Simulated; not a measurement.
# CsH: vibrational heat capacity

CsH, cubic, space group Fm3̄m (No. 225), a = 6.251 Å. The phonons behind the curve were computed with PBEsol by linear response on a 4 × 4 × 4 mesh of wavevectors (a plane-wave cutoff of 980 eV and 8 × 8 × 8 k-points), at the computed lattice constants.

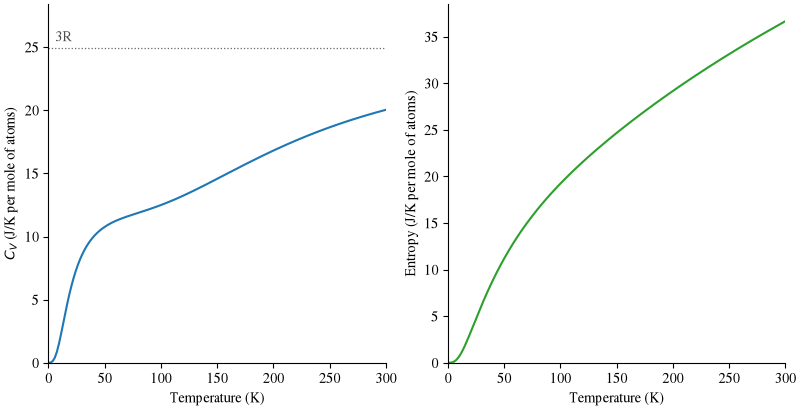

At 300 K the heat capacity is 20.1 J/K per mole of atoms, 80 % of the classical 3R = 24.9. Half of 3R is reached at 99 K. The highest phonon frequency is 699 cm⁻¹, which corresponds to 1006 K: far below that temperature the stiffest modes are hardly excited. The vibrational entropy at 300 K is 36.4 J/K per mole of atoms. All of this is harmonic, at constant volume.

Run time: 2.5 min on 4 threads of Arm Neoverse V1, shared host (DFPT phonons, PBEsol, CsH, 2 atoms, k-mesh 8×8×8, cutoff 979.6 eV, q-mesh 4×4×4).
